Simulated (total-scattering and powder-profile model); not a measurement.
# When intensities mislead: texture in CaZn₂P₂

CaZn₂P₂, trigonal, space group P3̄m1 (No. 164), a = 4.038 Å and c = 6.836 Å. The lines were simulated for Co Kα₁ and Kα₂ radiation, once for crystallites that point in all directions alike and once for a sample with a preferred orientation. Lines that stand closer than their width are drawn as one, and each pattern is scaled to its own strongest.

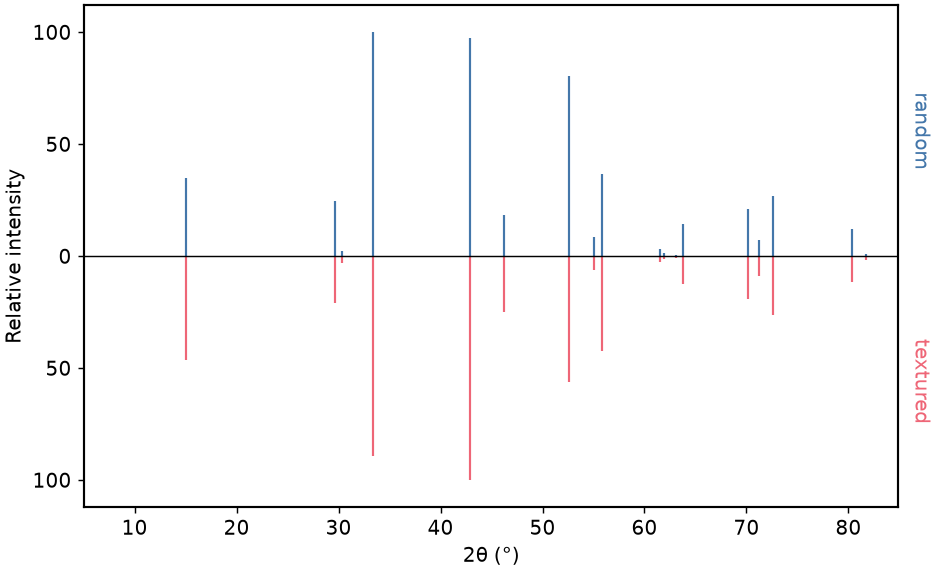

The clearest sign is the peak at 52.6°, (110): 80 % of the strongest in the random powder, 56 % in the textured one. The texture follows the March–Dollase function with parameter 1.5, over 1: crystallites lie mostly with (111) planes standing on the sample's surface, as needles do, and reflections of planes near to (111) lose.
